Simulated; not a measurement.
# MnTlF₃: spin-wave dispersion

MnTlF₃ in the monoclinic space group Cm, a = 5.991 Å, b = 5.990 Å, c = 4.234 Å and β = 90.0°. Magnons computed with PBEsol with a Hubbard term (U − J = 4.0 eV on Mn, a chosen value on which the result depends), from exchange couplings between the atomic moments.

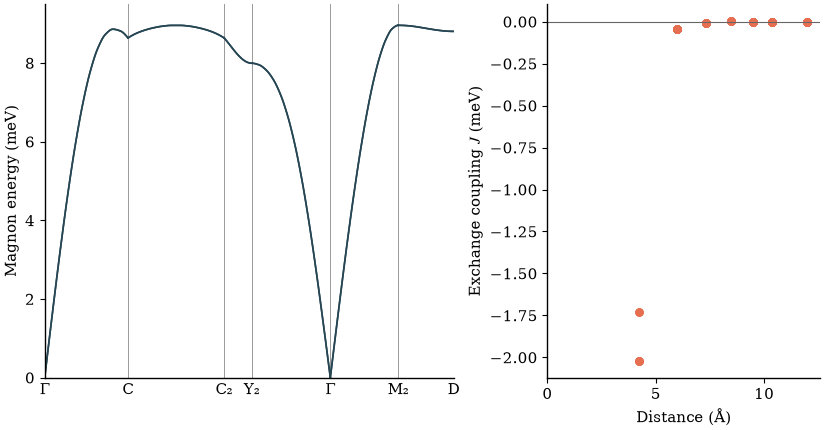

The order computed is antiferromagnetic, with moments of 4.21 μB on Mn. It is the lowest of the few orders that were tried for this material, which needn't be the order found in nature. Two branches, one for each magnetic atom of the cell and coinciding, reach up to 9.0 meV, at M₂. From Γ towards C the energy starts out roughly in proportion to the wavevector, as it should in an antiferromagnet. The right-hand panel shows the strongest couplings. The largest, −2.0 meV between Mn atoms 4.24 Å apart, favours antiparallel moments. Energies are minus the sum of J e·e′ over all pairs, each counted twice, with unit vectors e. The energy of a magnon is set by couplings divided by the moment that turns. Here that is 5.0 μB an atom, more than the 4.2 μB inside the region counted as the atom: part of the spin density lies outside it. The path runs in the Brillouin zone of the magnetic cell, which is smaller than that of the crystal. The calculation knows no magnetic anisotropy, which would open a small gap at Γ.

The run says nothing on whether this crystal structure is the stable one.

Measured cost: 3.2 min on 4 threads of AMD EPYC 9R14 (Zen 4), shared host (SCF, exchange couplings and bands, from a saved state, PBEsol+U, spin-polarised, MnTlF3, 10 atoms, k-mesh 3×6×6, cutoff 420 eV). The earlier runs whose files it reads are not counted.
